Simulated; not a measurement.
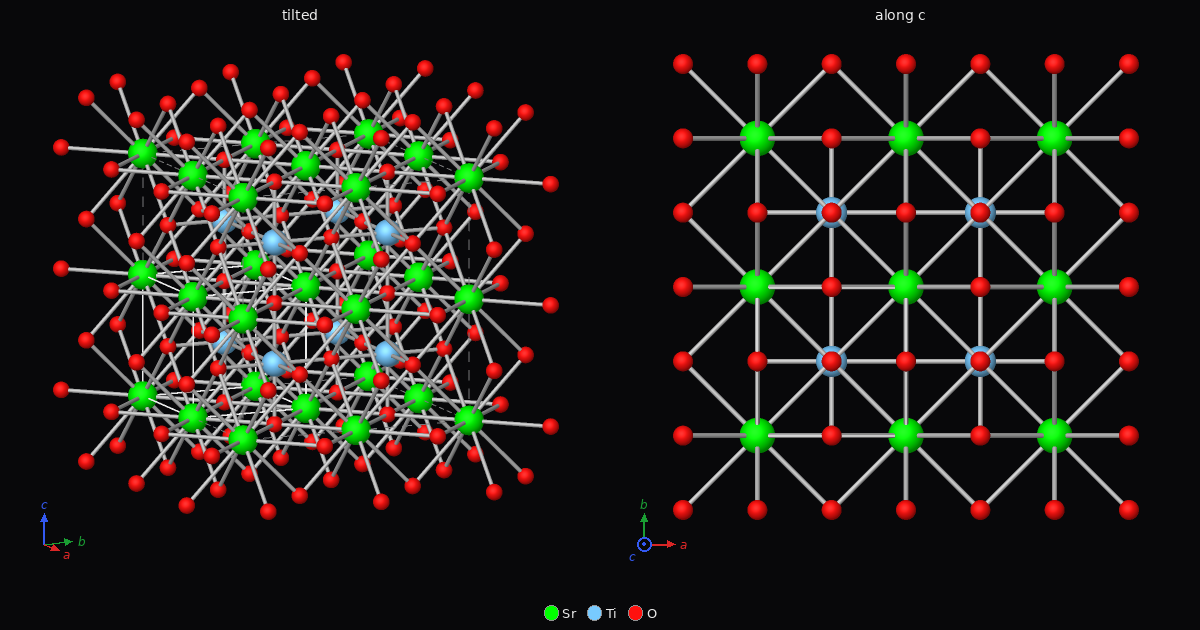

The image is a ball-and-stick drawing of a crystal, viewed slightly off an axis and along the c axis. One conventional unit cell is drawn solid; the view covers 2×2×2 cells. Some neighbours outside the box are added.

SrTiO₃, space group Pm-3m (No. 221), a = 3.94 Å, b = 3.94 Å, c = 3.94 Å, α = 90.00°, β = 90.00°, γ = 90.00°.

Method used: DFT PBE, scalar-relativistic, plane waves, PAW. It ran with E_cut = 420 eV, a 6×6×6 grid in reciprocal space, Gaussian smearing of 0.02 eV, no spin polarisation.

Is it conducting or gapped at this level?

Answer. A semiconductor at this level, with a gap of 1.84 eV on the k-mesh (the true edges may lie between mesh points, so the gap can be somewhat smaller).

The starting point was a structure listed in the Materials Project. The picture shows the end point of a geometry optimisation with DFT PBE, scalar-relativistic, plane waves, PAW.

The PBE cell relaxation behind this (5 atoms in its input) needed 2.3 s of wall time on 8 threads of Arm Neoverse V2, with a peak memory of 0.41 GiB. The host was shared, so the time is rough. The program was a development build.
